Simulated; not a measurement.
**Single-point calculation of Si4H9F**

The run: single-point calculation of Si4H9F. Method and program: RKS BLYP-D4/def2-TZVPP.

The geometry comes from this level: PBE0-D4/def2-TZVP.

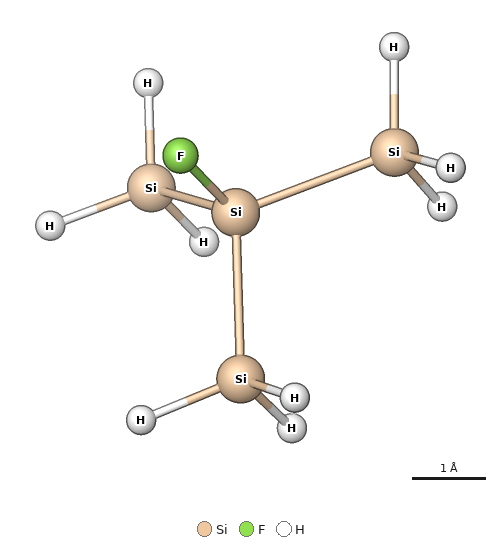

Fig. 1: The structure (ball-and-stick view, seen at a tilt). Bond lengths as drawn: F–Si 1.62 Å, H–Si 1.49 Å and Si–Si 2.35 Å.

Input file:
```yaml
crystal:
  periodic: [false, false, false]
  atoms:
    - {symbol: Si, position_ang: [-0.258759, 0.325404, -0.196523]}
    - {symbol: Si, position_ang: [1.258012, -1.386132, 0.323589]}
    - {symbol: Si, position_ang: [-0.551381, 0.439885, -2.520715]}
    - {symbol: Si, position_ang: [-2.319543, -0.107926, 0.835977]}
    - {symbol: F, position_ang: [0.323558, 1.738505, 0.340334]}
    - {symbol: H, position_ang: [2.573833, -1.154450, -0.329765]}
    - {symbol: H, position_ang: [1.456823, -1.499993, 1.793066]}
    - {symbol: H, position_ang: [0.683735, -2.661505, -0.186245]}
    - {symbol: H, position_ang: [-1.515318, 1.511060, -2.888661]}
    - {symbol: H, position_ang: [0.740745, 0.687744, -3.214231]}
    - {symbol: H, position_ang: [-1.094561, -0.872508, -2.966787]}
    - {symbol: H, position_ang: [-2.814174, -1.411719, 0.314654]}
    - {symbol: H, position_ang: [-2.171154, -0.203874, 2.312703]}
    - {symbol: H, position_ang: [-3.314762, 0.949251, 0.513717]}
basis:
  gaussian: {orbitals: def2-TZVPP}
hamiltonian: {xc: {name: BLYP}, dispersion: d4}
```

Hardware: 4 CPU threads and a GPU, shared host.

Command:
```bash
dft run in.yaml --threads 4 --pin off --events-out ev --progress --plain --max-ram 41984MiB --backend cuda --devices 0, --max-vram 37GiB
```

Output:
```
Functional definition: BLYP
  name "BLYP"
  cite "Becke, Phys. Rev. A 38, 3098 (1988) doi:10.1103/PhysRevA.38.3098"
  cite "Lee, Yang & Parr, Phys. Rev. B 37, 785 (1988) doi:10.1103/PhysRevB.37.785"
  parameter beta = 0.0042
  parameter a = 0.04918
  parameter b = 0.132
  parameter c = 0.2533
  parameter d = 0.349
  exchange = b88_x(beta = beta)
  correlation = lyp_c(a = a, b = b, c = c, d = d)
1839 factors; their error is unknown
mean field evaluation 1: about -34372.5946 eV, gradient 4.2e1 eV
mean field evaluation 2: about -34367.3367 eV, gradient 8.0e1 eV
mean field evaluation 4: about -34376.4988 eV, gradient 3.6e0 eV
mean field evaluation 8: about -34376.5312 eV, gradient 7.9e-2 eV
mean field evaluation 16: about -34376.4664 eV, gradient 6.2e-5 eV
mean field -34376.46643957 eV, -1263.3118404485 hartree, gradient 6.2e-5 eV, S^2 0.000000; 0 other end points of the search recorded, 0 dependent functions left out
reference -34376.46691648 eV, -1263.3118579746 hartree; 37, 37 occupied and 288, 288 virtual orbitals, 1839 factors
Total energy: -34377.26474203 eV, -1263.3411775227 hartree
```

Key numbers:

```tsv
quantity	value
outcome	converged
total energy	−34377.2647 eV
mean-field energy	−34376.4669 eV
dispersion energy	−0.7978 eV
SCF solution under orbital rotations	stable
wall time	4 s (CPU time 4.4 s)
peak memory	0.95 GiB
```

Hardware: one NVIDIA H100 GPU, with 4 threads of AMD EPYC 7R13. The machine and GPU were shared with other jobs. The program was a development build.
